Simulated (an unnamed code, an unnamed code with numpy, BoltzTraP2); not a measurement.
# Carriers in SiC (Moissanite 3C), part 3 of 3

How do electrons and holes move in SiC (Moissanite 3C)? Find the band edges, their curvature and the transport coefficients against doping.

unnamed code; DFT PBE, scalar-relativistic, plane waves, PAW.

So far, gap on the ground-state mesh (eV): step 2 (a first look on a coarse mesh) 1.36; step 5 (k-mesh 10×10×10, smearing width 0.01 eV, other band count) 1.36.

## Step 7: The same bands in BoltzTraP2 (continued)

Resolved: 1.6 or more steps of the interpolation mesh to the thermal or Fermi wavevector, and some 400 points in the thermal shell; interpolated between the rows of .condtens and .halltens to the stated doping; x, y and z agree. Transport, by row, the first 40 of 48 rows:

```
T (K)  doping (cm^-3, + holes)  mu - E_VBM (eV)  S x (uV/K)  sigma/tau x (1/(Ω m s))  kappa_e/tau x (W/(m K s))  R_H xyz, B along z (cm³/C)  resolved by the mesh
  200                 -1.00e21            1.847       -15.6                  7.59e19                    3.94e14                    -0.00591                    no
  200                 -3.00e20            1.589         -35                  2.55e19                    1.28e14                     -0.0196                    no
  200                 -1.00e20             1.47       -60.7                  9.35e18                    4.09e13                     -0.0565                    no
  200                 -3.00e19            1.405      -125.2                  2.84e18                    1.17e13                       -0.19                    no
  200                 -1.00e19            1.371      -200.4                  9.46e17                    3.83e12                      -0.578                    no
  200                 -1.00e18            1.325      -387.6                  9.74e16                    3.66e11                       -5.62                    no
  200                  1.00e18           0.0764       583.4                  5.18e16                    1.67e11                        5.28                    no
  200                  1.00e19           0.0361       385.6                  5.16e17                    1.68e12                       0.526                    no
  200                  3.00e19           0.0157       292.6                  1.54e18                    5.09e12                       0.173                    no
  200                  1.00e20            -0.01       194.6                  4.98e18                    1.72e13                      0.0502                   yes
  200                  3.00e20          -0.0427       111.4                  1.40e19                    5.43e13                      0.0156                    no
  200                  1.00e21          -0.1113          52                  4.24e19                    1.85e14                     0.00411                    no
  400                 -1.00e21            1.845       -29.5                  7.78e19                    7.48e14                     -0.0057                   yes
  400                 -3.00e20            1.585       -61.5                  2.58e19                    2.36e14                     -0.0193                    no
  400                 -1.00e20            1.462      -113.2                  9.07e18                    7.57e13                     -0.0575                    no
  400                 -3.00e19            1.386      -197.5                  2.79e18                    2.14e13                      -0.191                   yes
  400                 -1.00e19            1.337      -285.2                  9.35e17                    6.98e12                      -0.573                   yes
  400                 -1.00e18            1.253      -480.1                  9.40e16                    6.90e11                       -5.72                   yes
  400                  1.00e18           0.1877       665.3                  4.62e16                    3.08e11                        4.79                   yes
  400                  1.00e19           0.1079       467.2                  4.61e17                    3.10e12                       0.478                   yes
  400                  3.00e19           0.0689       373.2                  1.38e18                    9.33e12                       0.159                   yes
  400                  1.00e20           0.0236       271.7                  4.53e18                    3.15e13                      0.0469                   yes
  400                  3.00e20          -0.0251       183.7                  1.32e19                    9.74e13                      0.0151                   yes
  400                  1.00e21          -0.1048       102.1                  4.12e19                    3.42e14                     0.00425                   yes
  600                 -1.00e21            1.841       -43.4                  7.75e19                    1.09e15                    -0.00569                   yes
  600                 -3.00e20            1.577       -88.6                  2.56e19                    3.34e14                     -0.0193                   yes
  600                 -1.00e20            1.447      -154.2                  8.90e18                    1.07e14                     -0.0577                    no
  600                 -3.00e19            1.356      -245.6                  2.73e18                    3.08e13                      -0.192                   yes
  600                 -1.00e19             1.29      -336.5                  9.14e17                    1.01e13                      -0.575                   yes
  600                 -1.00e18            1.167      -533.1                  9.17e16                    1.00e12                       -5.75                   yes
  600                  1.00e18           0.3114       714.9                  4.35e16                    4.41e11                        4.56                   yes
  600                  1.00e19           0.1919       516.8                  4.34e17                    4.43e12                       0.456                   yes
  600                  3.00e19           0.1342       422.5                  1.30e18                    1.33e13                       0.152                   yes
  600                  1.00e20           0.0687       320.2                  4.31e18                    4.47e13                      0.0451                   yes
  600                  3.00e20           0.0025       229.5                  1.27e19                    1.36e14                      0.0148                   yes
  600                  1.00e21          -0.0925       138.8                  4.06e19                    4.73e14                     0.00427                   yes
  800                 -1.00e21            1.836       -57.5                  7.70e19                    1.41e15                     -0.0057                   yes
  800                 -3.00e20            1.567      -113.1                  2.53e19                    4.24e14                     -0.0193                   yes
  800                 -1.00e20            1.426      -186.6                  8.75e18                    1.36e14                     -0.0578                   yes
  800                 -3.00e19            1.318      -281.8                  2.67e18                    3.99e13                      -0.192                   yes
```

Where its mesh resolves the carriers it lies within 1 µV/K of the own sums, in the mean over directions.

## Step 8: Transport again, with the gap or the interpolation changed

A gap that is too small overstates the minority carriers when hot, so the conduction bands are shifted up rigidly.

This step: DFT PBE, scalar-relativistic, plane waves, PAW (unnamed code with numpy post-processing).

This step gave:

```yaml
gap_used: 2.39 eV
```

Mean of the diagonal. Seebeck coefficient against n-type doping:

```
n-type doping (cm^-3)  300 K (μV/K)  600 K (μV/K)  900 K (μV/K)
               1.0e17          -641          -732          -785
               1.0e18          -443          -533          -587
               3.0e18          -349          -439          -493
               1.0e19          -249          -337          -390
               3.0e19             -          -246          -297
               1.0e20         -89.8          -155          -201
               3.0e20         -45.9         -88.5          -124
               1.0e21         -21.8         -43.4         -64.4
```

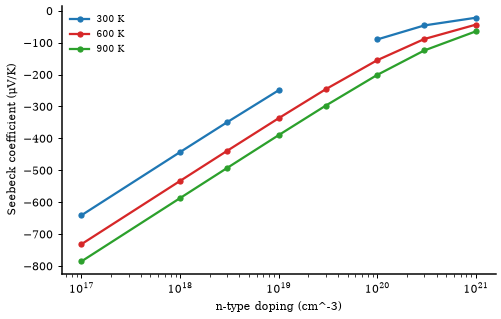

Seebeck coefficient against n-type doping.

Mean of the diagonal. Table of Seebeck coefficient by p-type doping:

```
p-type doping (cm^-3)  300 K (μV/K)  600 K (μV/K)  900 K (μV/K)
               1.0e17           830           914           963
               1.0e18           632           715           764
               3.0e18           537           620           670
               1.0e19           434           517           566
               3.0e19           340           422           472
               1.0e20           239           320           369
               3.0e20           153           229           276
               1.0e21          79.7           138           180
```

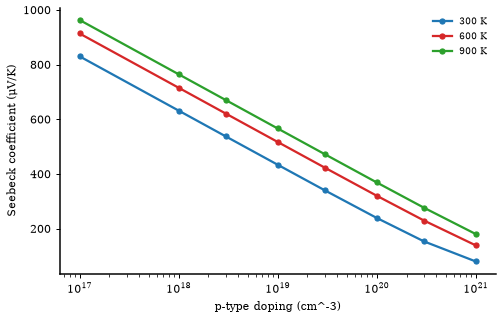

Seebeck coefficient against p-type doping.

Settings: bands on 24×24×24 points, 2526 star functions (5 a point), sums on 120×120×120; conduction bands shifted by 1.03 eV, to a gap of 2.39 eV (a typed value near the measured gaps).

For p-type 1e18 cm⁻³ at 900 K the Seebeck coefficient goes from 759 to 764 µV/K.

## Step 9: What came out

```
gap                                                      : 1.359 eV, indirect
valence-band maximum                                     : Γ
conduction-band minimum                                  : X
electron masses (mₑ)                                     : 0.218, 0.218, 0.631
electron valleys                                         : 3
hole masses along [100], from the top branch down (mₑ)   : 0.595, 0.595, 0.368
hole masses along [111], from the top branch down (mₑ)   : 1.65, 1.65, 0.205
Seebeck coefficient at 300 K, n-type 1e19 cm⁻³ (x, y, z) : -249, -249, -249 µV/K
Seebeck coefficient at 300 K, p-type 1e19 cm⁻³ (x, y, z) : 434, 434, 434 µV/K
```

SiC (Moissanite 3C) has an indirect gap of 1.36 eV at this level, from Γ to X, with conductivity masses of 0.28 mₑ (from the curvature) for electrons and 0.58 mₑ (thermal average) for holes. The conduction valley is anisotropic: its heaviest mass is 2.9 times its lightest. The valence top is 3-fold degenerate, so holes have several branches whose masses depend on direction. At 1e20 cm⁻³ and 300 K the power factor over τ is larger for holes, by a factor of 3.7; equal relaxation times are assumed, which favours heavy bands. At low doping and high temperature, carriers excited across this gap cut the Seebeck coefficient and raise the Lorenz number. BoltzTraP2 and the finer own interpolation differ by 0 µV/K in the median over 11 shared points, 0 at most. Between 1e17 and 1e18 cm⁻³ the Seebeck coefficient of holes falls by 198 µV/K, the (k/e) ln 10 = 198 µV/K a decade of a non-degenerate gas. Semilocal functionals usually give gaps that are too small, and light masses that are too light along with them. The cell is held at the given size, where this functional leaves a pressure of 3.3 GPa; gaps, masses and elastic constants belong to that cell. Without spin–orbit coupling the valence top is threefold; the coupling would split off one band and change the heavy-hole masses.

Calculation against experiment:

| quantity | measured | PBE |
| --- | --- | --- |
| band gap (least gap) (eV) | 2.4 | 1.36 (-1.04 eV) |

Measured values from pmc:7200658 (2020).

**Verdict.** The band gap is off by -1.04 eV: a clear miss. Local and semilocal functionals usually give gaps below the measured ones. Zero-point and thermal motion shift the measured gap.

Wall times in the study that this comes from, which may hold more runs than are used here (PBE, SiC, 2 atoms), all on 4 threads of Intel Xeon 6975P-C (Granite Rapids), shared host:

| program | run | k-mesh | cutoff | dense mesh | wall time |
| --- | --- | --- | --- | --- | --- |
| unnamed code | SCF | 10×10×10 | 420 eV | – | 0.27 s |
| unnamed code | SCF, dense-mesh levels and bands, from a saved state | 10×10×10 | 420 eV | 24×24×24 | 1 s |
| BoltzTraP2 | BoltzTraP2 interpolation and integration | – | – | 24×24×24 | 10 s |

[Launcher and loader lines and one remark on files are left out of these logs.]

[Logs are printed without paths, hosts, clocks, repeated set-up lines and the standing remarks that a program may print on its own settings, such as how far it seeks lower states.]

[Hosts, paths, dates, database ids (printed as entryN), source tags and the programs' standing remarks are cut or masked in the printed files.]
